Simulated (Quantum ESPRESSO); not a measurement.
# GaSb (F-43m): phonons by linear response, part 2 of 5

Wanted: phonon bands, density of states and zone-centre response of GaSb (F-43m).

Quantum ESPRESSO 7.5; DFT LDA, scalar-relativistic, plane waves, PseudoDojo norm-conserving pseudopotentials.

So far. Step 2 (A probe with smearing): A gap of 0.46 eV opens on this mesh, so the crystal is taken as an insulator; the start stands at -1.8 GPa. Step 4 (Self-consistent run for the response): The cell stands at 0.0030 GPa, close enough for phonons.

The database entry behind the starting cell differs from later determinations by our own check (about 0.4 % long), so it need not match the best structure at ambient conditions.

**5. Linear response on the mesh**

Linear response treats each wavevector in the unit cell, with no supercell; the 2×2×2 mesh fixes the range of the force constants to be had.

Input file ph.in:

```
phonons
&INPUTPH
  prefix = 'x'
  outdir = './tmp'
  fildyn = 'x.dyn'
  tr2_ph = 1.0d-18
  epsil  = .true.
  ldisp  = .true.
  nq1    = 2
  nq2    = 2
  nq3    = 2
/
```

The run is started by

```console
OMP_NUM_THREADS=1 mpirun -n 4 ph.x -nk 4 -in ph.in > ph.out
```

Numbers of over 12 decimals in the logs are rounded to 6 here.

The log of the run:

```text
[banners, grids, parts of the stress and lines that vanish by symmetry left out]
[banner, memory and clock lines left out]
Program PHONON v.7.5

     ./tmp/x.save/

     IMPORTANT: XC functional enforced from input :
     Exchange-correlation= PW
                           (   1   4   0   0   0   0   0)
     Any further DFT definition will be discarded
     Please, verify this is what you really want

     G-vector sticks info

     Reading collected, re-writing distributed wavefunctions in ./tmp/

     Dynamical matrices for ( 2, 2, 2)  uniform grid of q-points
     (   3 q-points):
       N         xq(1)         xq(2)         xq(3)
       1   0.000000000   0.000000000   0.000000000
       2   0.353553391  -0.353553391   0.353553391
       3   0.000000000  -0.707106781   0.000000000

     Number and degeneracy of irreps per q-point
       N         xq(1)         xq(2)         xq(3)   N irreps
       1   0.000000000   0.000000000   0.000000000       2
        3   3
       2   0.353553391  -0.353553391   0.353553391       4
        1   1   2   2
       3   0.000000000  -0.707106781   0.000000000       4
        1   1   2   2

     Calculation of q =    0.0000000   0.0000000   0.0000000

     phonons

     bravais-lattice index     =            0
     lattice parameter (alat)  =       8.0800  a.u.
     unit-cell volume          =     373.0116 (a.u.)^3
     number of atoms/cell      =            2
     number of atomic types    =            2
     kinetic-energy cut-off    =      92.0000  Ry
     charge density cut-off    =     368.0000  Ry
     convergence threshold     =      1.0E-18
     beta                      =       0.7000
     number of iterations used =            4
     Exchange-correlation= PW
                           (   1   4   0   0   0   0   0)

     celldm(1)=    8.08002  celldm(2)=    0.00000  celldm(3)=    0.00000
     celldm(4)=    0.00000  celldm(5)=    0.00000  celldm(6)=    0.00000

     crystal axes: (cart. coord. in units of alat)
               a(1) = ( -0.7071  0.0000  0.7071 )
               a(2) = (  0.0000  0.7071  0.7071 )
               a(3) = ( -0.7071  0.7071  0.0000 )

     reciprocal axes: (cart. coord. in units 2 pi/alat)
               b(1) = ( -0.7071 -0.7071  0.7071 )
               b(2) = (  0.7071  0.7071  0.7071 )
               b(3) = ( -0.7071  0.7071 -0.7071 )

     Atoms inside the unit cell:

     Cartesian axes

     site n.  atom      mass           positions (alat units)
        1  Ga     69.7230   tau(    1) = (    0.00000    0.00000    0.00000  )
        2  Sb    121.7600   tau(    2) = (   -0.35355    0.35355    0.35355  )

     Computing dynamical matrix for
                    q = (   0.0000000   0.0000000   0.0000000 )

     25 Sym.Ops. (with q -> -q+G )

     G cutoff =  608.5734  (  44399 G-vectors)     FFT grid: ( 50, 50, 50)
     number of k points=    60

     PseudoPot. # 1 for Ga read from file:
     ./pseudo/Ga.upf
     Pseudo is Norm-conserving + core correction, Zval = 13.0

     PseudoPot. # 2 for Sb read from file:
     ./pseudo/Sb.upf
     Pseudo is Norm-conserving + core correction, Zval = 15.0

     Mode symmetry, T_d (-43m)  point group:

     Electric field:
     Dielectric constant
     Born effective charges in two ways

     Atomic displacements:
     There are    2 irreducible representations

     Representation     1      3 modes -  To be done

     Representation     2      3 modes -  To be done

     Alpha used in Ewald sum =   2.8000

     Electric Fields Calculation

      iter #   1   av.it.:   8.7
      thresh= 1.000E-02 alpha_mix =  0.700 |ddv_scf|^2 =  1.465E-07

      [... iterations left out ...]
      iter #   9   av.it.:  16.8
      thresh= 1.303E-10 alpha_mix =  0.700 |ddv_scf|^2 =  1.179E-19

     End of electric fields calculation

          Dielectric constant in cartesian axis

          (      19.042384163      -0.000000000      -0.000000000 )
          (      -0.000000000      19.042384163       0.000000000 )
          (      -0.000000000       0.000000000      19.042384163 )

          Effective charges (d Force / dE) in cartesian axis without acoustic sum rule applied (asr)

           atom    1  Ga    Mean Z*:        1.64048
      Ex  (        1.64048       -0.00000        0.00000 )
      Ey  (        0.00000        1.64048       -0.00000 )
      Ez  (        0.00000       -0.00000        1.64048 )
           atom    2  Sb    Mean Z*:       -1.65713
      Ex  (       -1.65713        0.00000       -0.00000 )
      Ey  (        0.00000       -1.65713       -0.00000 )
      Ez  (       -0.00000       -0.00000       -1.65713 )

          Effective charges Sum: Mean:       -0.01665
             -0.01665        0.00000       -0.00000
              0.00000       -0.01665       -0.00000
              0.00000       -0.00000       -0.01665

          Effective charges (d Force / dE) in cartesian axis with asr applied:
           atom    1  Ga    Mean Z*:        1.64880
      E*x (        1.64880       -0.00000        0.00000 )
      E*y (       -0.00000        1.64880        0.00000 )
      E*z (        0.00000       -0.00000        1.64880 )
           atom    2  Sb    Mean Z*:       -1.64880
      E*x (       -1.64880        0.00000       -0.00000 )
      E*y (        0.00000       -1.64880       -0.00000 )
      E*z (       -0.00000        0.00000       -1.64880 )

     Representation #   1 modes #   1   2   3

     Self-consistent Calculation

      iter #   1   av.it.:   9.6
      thresh= 1.000E-02 alpha_mix =  0.700 |ddv_scf|^2 =  1.904E-06

      [... iterations left out ...]
      iter #   9   av.it.:  16.3
      thresh= 1.759E-10 alpha_mix =  0.700 |ddv_scf|^2 =  1.986E-20

     End of self-consistent calculation

     Convergence has been achieved

     Representation #   2 modes #   4   5   6

     Self-consistent Calculation

      iter #   1   av.it.:   9.9
      thresh= 1.000E-02 alpha_mix =  0.700 |ddv_scf|^2 =  2.120E-06

      [... iterations left out ...]
      iter #   9   av.it.:  16.8
      thresh= 1.440E-10 alpha_mix =  0.700 |ddv_scf|^2 =  9.863E-20

     End of self-consistent calculation

     Convergence has been achieved

     Number of q in the star =    1
     List of q in the star:
          1   0.000000000   0.000000000   0.000000000

          Dielectric constant in cartesian axis

          (      19.042384163      -0.000000000      -0.000000000 )
          (      -0.000000000      19.042384163       0.000000000 )
          (      -0.000000000       0.000000000      19.042384163 )

          Effective charges (d Force / dE) in cartesian axis without acoustic sum rule applied (asr)

           atom    1  Ga    Mean Z*:        1.64048
      Ex  (        1.64048       -0.00000        0.00000 )
      Ey  (        0.00000        1.64048       -0.00000 )
      Ez  (        0.00000       -0.00000        1.64048 )
           atom    2  Sb    Mean Z*:       -1.65713
      Ex  (       -1.65713        0.00000       -0.00000 )
      Ey  (        0.00000       -1.65713       -0.00000 )
      Ez  (       -0.00000       -0.00000       -1.65713 )

          Effective charges Sum: Mean:       -0.01665
             -0.01665        0.00000       -0.00000
              0.00000       -0.01665       -0.00000
              0.00000       -0.00000       -0.01665

          Effective charges (d Force / dE) in cartesian axis with asr applied:
           atom    1  Ga    Mean Z*:        1.64880
      E*x (        1.64880       -0.00000        0.00000 )
      E*y (       -0.00000        1.64880        0.00000 )
      E*z (        0.00000       -0.00000        1.64880 )
           atom    2  Sb    Mean Z*:       -1.64880
      E*x (       -1.64880        0.00000       -0.00000 )
      E*y (        0.00000       -1.64880       -0.00000 )
      E*z (       -0.00000        0.00000       -1.64880 )

          Effective charges (d P / du) in cartesian axis

           atom      1Ga
      Px  (        1.64048        0.00000        0.00000 )
      Py  (       -0.00000        1.64048        0.00000 )
      Pz  (        0.00000       -0.00000        1.64048 )
           atom      2Sb
      Px  (       -1.65715        0.00000       -0.00000 )
      Py  (        0.00000       -1.65715        0.00000 )
      Pz  (       -0.00000        0.00000       -1.65715 )

     Diagonalizing the dynamical matrix

     q = (    0.000000000   0.000000000   0.000000000 )

 **************************************************************************
     freq (    1) =      -0.052495 [THz] =      -1.751040 [cm-1]
     freq (    2) =      -0.052495 [THz] =      -1.751040 [cm-1]
     freq (    3) =      -0.052495 [THz] =      -1.751040 [cm-1]
     freq (    4) =       6.786845 [THz] =     226.384781 [cm-1]
     freq (    5) =       6.786845 [THz] =     226.384781 [cm-1]
     freq (    6) =       6.786845 [THz] =     226.384781 [cm-1]
 **************************************************************************

     Mode symmetry, T_d (-43m)  point group:

     freq (   1-   3) =         -1.8  [cm-1]   --> T_2  G_15 P_4   I+R
     freq (   4-   6) =        226.4  [cm-1]   --> T_2  G_15 P_4   I+R

     Calculation of q =    0.3535534  -0.3535534   0.3535534
     [... set-up and bands at k+q left out ...]

     Mode symmetry, C_3v (3m)   point group:

     Atomic displacements:
     There are    4 irreducible representations

     Representation     1      1 modes -  To be done

     Representation     2      1 modes -  To be done

     Representation     3      2 modes -  To be done

     Representation     4      2 modes -  To be done

     Message from routine init_vloc:
     Interpolation table for Vloc re-allocated

     Alpha used in Ewald sum =   2.8000

     Representation #   1 mode #   1

     Self-consistent Calculation

      iter #   1   av.it.:  10.5
      thresh= 1.000E-02 alpha_mix =  0.700 |ddv_scf|^2 =  1.933E-04

      [... iterations left out ...]
      iter #  15   av.it.:  15.0
      thresh= 1.789E-10 alpha_mix =  0.700 |ddv_scf|^2 =  6.189E-20

     End of self-consistent calculation

     Convergence has been achieved

     Representation #   2 mode #   2

     Self-consistent Calculation

[...]
[... iterations left out ...]
[...]
End of self-consistent calculation

     Convergence has been achieved

     Representation #   3 modes #   3   4

     Self-consistent Calculation

[...]
[... iterations left out ...]
[...]
End of self-consistent calculation

     Convergence has been achieved

     Representation #   4 modes #   5   6

     Self-consistent Calculation

[...]
[... iterations left out ...]
[...]
End of self-consistent calculation

     Convergence has been achieved

     Number of q in the star =    4
     List of q in the star:
          1   0.353553391  -0.353553391   0.353553391
          2  -0.353553391   0.353553391   0.353553391
          3   0.353553391   0.353553391  -0.353553391
          4  -0.353553391  -0.353553391  -0.353553391

     Diagonalizing the dynamical matrix

     q = (    0.353553391  -0.353553391   0.353553391 )

 **************************************************************************
     freq (    1) =       1.288009 [THz] =      42.963347 [cm-1]
     freq (    2) =       1.288009 [THz] =      42.963347 [cm-1]
     freq (    3) =       4.627172 [THz] =     154.345838 [cm-1]
     freq (    4) =       6.045444 [THz] =     201.654319 [cm-1]
     freq (    5) =       6.568593 [THz] =     219.104664 [cm-1]
     freq (    6) =       6.568593 [THz] =     219.104664 [cm-1]
 **************************************************************************

     Mode symmetry, C_3v (3m)   point group:

     freq (   1-   2) =         43.0  [cm-1]   --> E    L_3
     freq (   3-   3) =        154.3  [cm-1]   --> A_1  L_1
     freq (   4-   4) =        201.7  [cm-1]   --> A_1  L_1
     freq (   5-   6) =        219.1  [cm-1]   --> E    L_3

     Calculation of q =    0.0000000  -0.7071068   0.0000000
     [... set-up and bands at k+q left out ...]

     Mode symmetry, D_2d (-42m) point group:

     Atomic displacements:
     There are    4 irreducible representations

     Representation     1      1 modes -  To be done

     Representation     2      1 modes -  To be done

     Representation     3      2 modes -  To be done

     Representation     4      2 modes -  To be done

     Alpha used in Ewald sum =   2.8000

     Representation #   1 mode #   1

     Self-consistent Calculation

[...]
[... iterations left out ...]
[...]
End of self-consistent calculation

     Convergence has been achieved

     Representation #   2 mode #   2

     Self-consistent Calculation

[...]
[... iterations left out ...]
[...]
End of self-consistent calculation

     Convergence has been achieved

     Representation #   3 modes #   3   4

     Self-consistent Calculation

      iter #   1   av.it.:  10.0
      thresh= 1.000E-02 alpha_mix =  0.700 |ddv_scf|^2 =  7.420E-06

      [... iterations left out ...]
      iter #  10   av.it.:  16.1
      thresh= 1.019E-10 alpha_mix =  0.700 |ddv_scf|^2 =  1.696E-20

     End of self-consistent calculation

     Convergence has been achieved

     Representation #   4 modes #   5   6

     Self-consistent Calculation

      iter #   1   av.it.:  10.1
      thresh= 1.000E-02 alpha_mix =  0.700 |ddv_scf|^2 =  7.953E-06

      [... iterations left out ...]
      iter #   9   av.it.:  15.9
      thresh= 5.089E-10 alpha_mix =  0.700 |ddv_scf|^2 =  3.258E-19

     End of self-consistent calculation

     Convergence has been achieved

     Number of q in the star =    3
     List of q in the star:
          1   0.000000000  -0.707106781   0.000000000
          2   0.000000000   0.000000000  -0.707106781
          3  -0.707106781   0.000000000  -0.000000000

     Diagonalizing the dynamical matrix

     q = (    0.000000000  -0.707106781   0.000000000 )

 **************************************************************************
     freq (    1) =       1.605250 [THz] =      53.545390 [cm-1]
     freq (    2) =       1.605250 [THz] =      53.545390 [cm-1]
     freq (    3) =       4.798623 [THz] =     160.064826 [cm-1]
     freq (    4) =       6.233265 [THz] =     207.919329 [cm-1]
     freq (    5) =       6.297118 [THz] =     210.049249 [cm-1]
     freq (    6) =       6.297118 [THz] =     210.049249 [cm-1]
 **************************************************************************

     Mode symmetry, D_2d (-42m) point group:

     freq (   1-   2) =         53.5  [cm-1]   --> E    X_5  W_3
     freq (   3-   3) =        160.1  [cm-1]   --> A_1  X_1  W_1
     freq (   4-   4) =        207.9  [cm-1]   --> B_2  X_3  W_2
     freq (   5-   6) =        210.0  [cm-1]   --> E    X_5  W_3
```

Wall time 36 min (4 MPI ranks of Intel Xeon 6975P-C (Granite Rapids), shared host).

Read from the output:

```yaml
miss_of_the_charge_sum_rule: 0.01665 e
largest_acoustic_frequency_at_the_zone_centre_before_the_sum_rule: -1.75 cm⁻¹
highest_optical_zone_centre_mode_no_lo_to_term: 226.4 cm⁻¹
lowest_optical_zone_centre_mode: 226.4 cm⁻¹
mean_high_frequency_dielectric_constant: 19.04
largest_born_charge_in_size_third_of_the_trace: 1.657 e
lowest_mode_on_the_q_mesh_acoustic_ones_at_the_zone_centre_apart: 42.96 cm⁻¹
```

Frequencies (cm⁻¹) at each irreducible wavevector; negative means imaginary. Frequencies by wavevector:

| q (fractions) | star | mode 1 | mode 2 | mode 3 | mode 4 | mode 5 | mode 6 |
| --- | --- | --- | --- | --- | --- | --- | --- |
| 0 0 0 | 1 | -1.75 | -1.75 | -1.75 | 226.4 | 226.4 | 226.4 |
| 0 0 -0.5 | 4 | 42.96 | 42.96 | 154.3 | 201.7 | 219.1 | 219.1 |
| 0 -0.5 -0.5 | 3 | 53.55 | 53.55 | 160.1 | 207.9 | 210.1 | 210.1 |

Born charge (rows field, columns displacement), before the sum rule (e), principal values of the symmetric part by kind of site:

| atom | atoms with these values | low | middle | high | mean |
| --- | --- | --- | --- | --- | --- |
| Ga1 | 1 | 1.64 | 1.64 | 1.64 | 1.64 |
| Sb2 | 1 | -1.66 | -1.66 | -1.66 | -1.66 |

In full for Ga1:

```
1.64 0.00 0.00
0.00 1.64 0.00
0.00 0.00 1.64
```

High-frequency dielectric tensor:

```
19.04  0.00  0.00
 0.00 19.04  0.00
 0.00  0.00 19.04
```

The acoustic modes at Γ come out as far as 1.8 cm⁻¹ from zero, where they should vanish, a small numerical error; the Born charges miss their sum rule by 0.017 e, which is good.

**6. Fourier transform to real space**

The dynamical matrices of the mesh are Fourier-transformed to force constants in real space, after the long-range dipole part is taken out.

Input file q2r.in:

```
&INPUT
  fildyn = 'x.dyn'
  zasr   = 'simple'
  flfrc  = 'x.fc'
/
```

The run is started by

```console
q2r.x < q2r.in > q2r.out
```

The log of the run:

```text
[banners, grids, parts of the stress and lines that vanish by symmetry left out]
[banner, memory and clock lines left out]
Program Q2R v.7.5

  reading grid info from file x.dyn0

  reading force constants from file x.dyn1
 macroscopic fields = T
  19.04238  -0.00000  -0.00000
  -0.00000  19.04238   0.00000
[...]
na=            1
[...]
na=            2
[...]
0.00000  -1.65713  -0.00000
  -0.00000  -0.00000  -1.65713
  alpha Ewald:    1.653732
  nqs=            1
 q=   0.00000000  0.00000000  0.00000000
  reading force constants from file x.dyn2
  alpha Ewald:    1.653732
  nqs=            4
 q=   0.35355339 -0.35355339  0.35355339
[...]
reading force constants from file x.dyn3
  alpha Ewald:    1.653732
  nqs=            3
[...]
q=   0.00000000  0.00000000 -0.70710678
 q=  -0.70710678  0.00000000 -0.00000000

      q-space grid ok, #points =    8

      fft-check warning: sum of imaginary terms = 1.214853E-10
```

Wall time 0.65 s (1 thread).

**7. Interpolated phonon bands**

From the force constants any wavevector is cheap; points of the mesh come back as solved, but for the sum rule and, in polar crystals, the LO-TO term at Γ; the rest is interpolation.

Input file matdyn.in:

```
&INPUT
  asr              = 'simple'
  flfrc            = 'x.fc'
  flfrq            = 'x.freq'
  flvec            = 'x.modes'
  q_in_band_form   = .true.
  q_in_cryst_coord = .true.
/
8
  0.0000000   0.0000000   0.0000000  12  ! GAMMA
  0.0000000   0.5000000   0.5000000  12  ! X
  0.0000000   0.6250000   0.3750000   1  ! U
 -0.3750000   0.3750000   0.0000000  12  ! K
  0.0000000   0.0000000   0.0000000  12  ! GAMMA
  0.0000000   0.5000000   0.0000000  12  ! L
 -0.2500000   0.5000000   0.2500000  12  ! W
  0.0000000   0.5000000   0.5000000   1  ! X
```

The run is started by

```console
matdyn.x -in matdyn.in > matdyn.out
```

The log of the run:

```text
[banner, memory and clock lines left out]
Program MATDYN v.7.5

 mass for atomic type   1 not given; uses mass from file x.fc
 mass for atomic type   2 not given; uses mass from file x.fc
```

The job ended after 0.63 s (1 thread).

Read from the output:

```
lowest frequency on the path : 0 cm⁻¹
```

Matdyn.x, sum rule simple. The phonon branches at the labelled points (cm⁻¹):

| point | branch 1 | branch 2 | branch 3 | branch 4 | branch 5 | branch 6 |
| --- | --- | --- | --- | --- | --- | --- |
| Γ | 0 | 0 | 0 | 226 | 226 | 233 |
| X | 54 | 54 | 160 | 208 | 210 | 210 |
| U | 51 | 89 | 152 | 191 | 213 | 220 |
| jump to K | 51 | 89 | 152 | 191 | 213 | 220 |
| Γ | 0 | 0 | 0 | 226 | 226 | 233 |
| L | 43 | 43 | 154 | 202 | 219 | 219 |
| W | 74 | 82 | 151 | 188 | 212 | 221 |
| X | 54 | 54 | 160 | 208 | 210 | 210 |

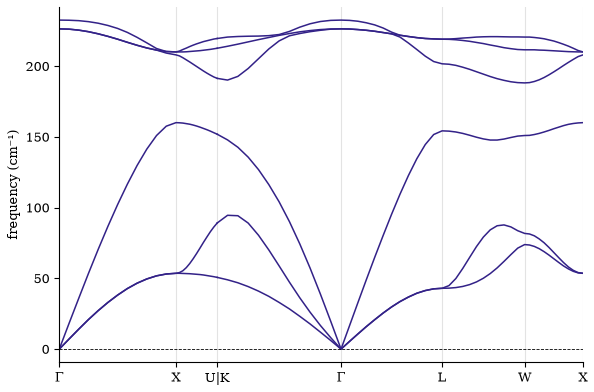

Phonon branches along the path.

All branches are real along the path.

[end of part 2 of 5]

[Host names and launcher messages were left out of these logs when they were recorded.]

[Logs are printed without paths, hosts, clocks, repeated set-up lines and the standing remarks that a program may print on its own settings, such as how far it seeks lower states.]

[Hosts, paths, dates, database ids (printed as entryN), source tags and the programs' standing remarks are cut or masked in the printed files.]
